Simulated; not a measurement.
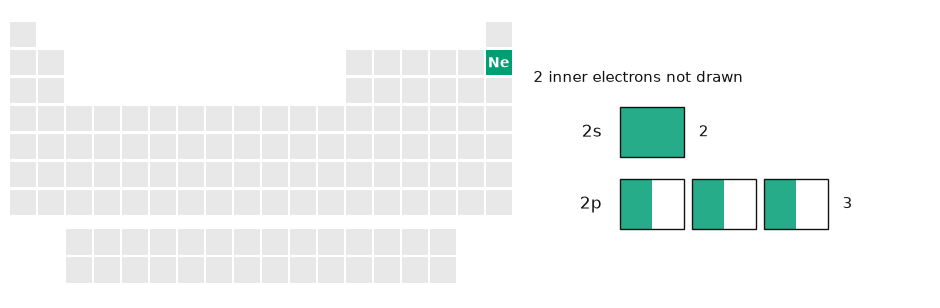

**Figure 1.** Left, the place of neon in the periodic table; right, the outer shells as the input fills them: a box for each of the 2l + 1 orbitals, shaded by the share of the shell that is filled, with the electron count at the right.

Run report: Ne³⁺, atomic calculation

System: the neon ion Ne³⁺ in the configuration [He] 2s2 2p3 (2p1/2: 2, 2p3/2: 1).
Method: Dirac Kohn-Sham, PBE, spin-unpolarised, spherical densities, point nucleus (the in-house radial solver).

**Output**
```
1s1/2   1   2.0000         -33.60579152
2s1/2   1   2.0000          -3.79710494
2p1/2   1   2.0000          -2.96303161
2p3/2   1   1.0000          -2.95735043
Etot -124.12513998599694
Ekin 124.23249676423706
Encl -281.38977809362564
Eh 43.368069297131086
Exc -10.335927953739443
err 5.009301508691637e-10
it 13
```

**Orbitals**

| orbital | occupation | energy (eV) | ⟨r⟩ (bohr) | outer maximum (bohr) |
| --- | --- | --- | --- | --- |
| 1s | 2 | −914.460 | 0.1577 | 0.103 |
| 2s | 2 | −103.324 | 0.7954 | 0.645 |
| 2p1/2 | 2 | −80.628 | 0.7537 | 0.559 |
| 2p3/2 | 1 | −80.474 | 0.7551 | 0.561 |

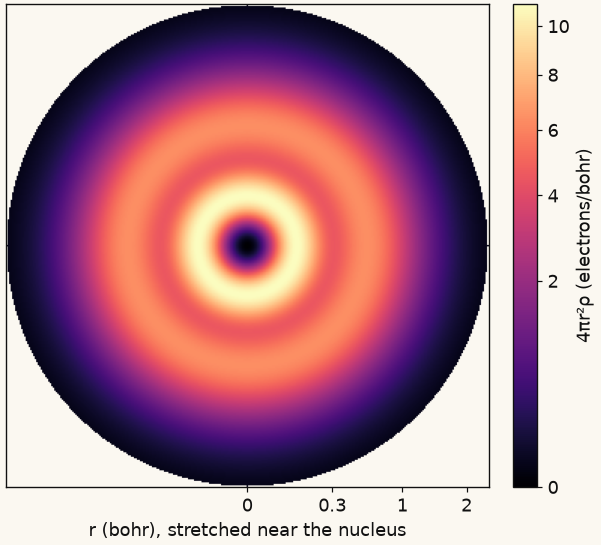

**Figure 2.** The radial density 4πr²ρ as a disc about the nucleus, with the radius drawn as r to the power 0.5. There are 2 maxima, at r = 0.103 and 0.600 bohr, parted by a minimum at 0.319 bohr, inside which lie 2.2 electrons.

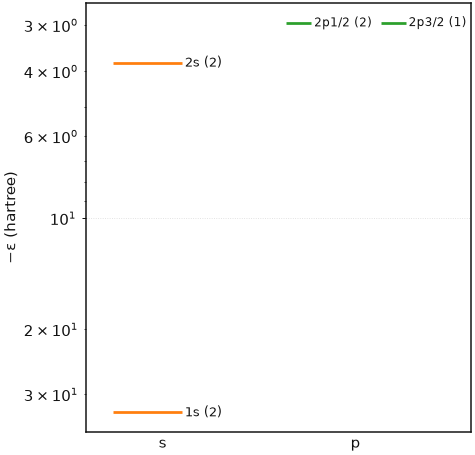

**Figure 3.** All occupied levels, on a logarithmic scale of binding energy, are drawn by angular momentum (occupations in brackets, the lower j at the left of each column). The highest occupied level is 2p3/2 at −2.96 hartree. The highest 3 occupied levels, from the top down, are 2p3/2 (−2.96 hartree), 2p1/2 (−2.96 hartree), 2s (−3.80 hartree). Spin-orbit splittings: 2p 0.00568 hartree. The semi-empirical ionisation energy (NIST) is 97.2 eV; minus the highest level, 80.5 eV, lies 17 % below it, as is usual for a semilocal functional, whose potential decays too fast.

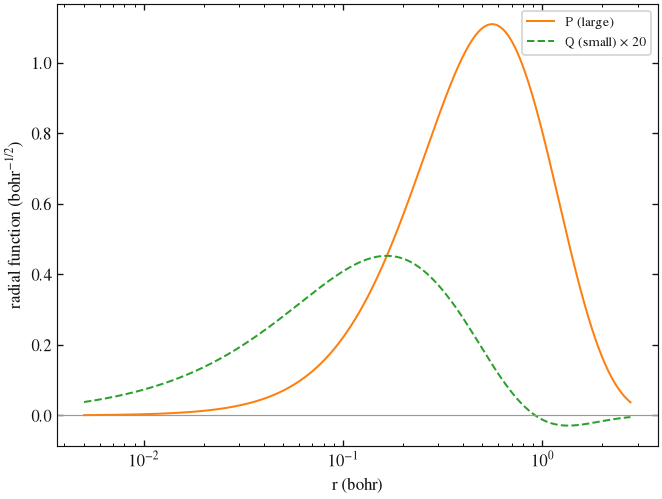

**Figure 4.** The large and small radial components of the 2p1/2 spinor. The spinor has κ = 1: the large component has l = 1 and 0 radial nodes, the small one has l = 0. The small component carries 0.016 % of the norm; ⟨r⟩ = 0.754 bohr and the eigenvalue is −80.6 eV.

**The input**
```
Z 10
configuration [He] 2s2 2p3
relativity Dirac
functional pbe,pbe
spin unpolarised
j_filling energy
nucleus point
c 137.035999084
```

Energies in input and log are in hartree, lengths in bohr.

**Key numbers**

```
                       quantity                      value
                        outcome                  converged
                   total energy        −124.125140 hartree
                 kinetic energy         124.232497 hartree
        electron–nucleus energy        −281.389778 hartree
                 Hartree energy          43.368069 hartree
    exchange–correlation energy         −10.335928 hartree
radius at density 0.001 e/bohr³                  2.18 bohr
                 SCF iterations                         13
                       hardware  1 CPU thread, shared host
```

Timing: the run behind this needed 0.06 s of wall time on one thread (processor not recorded).
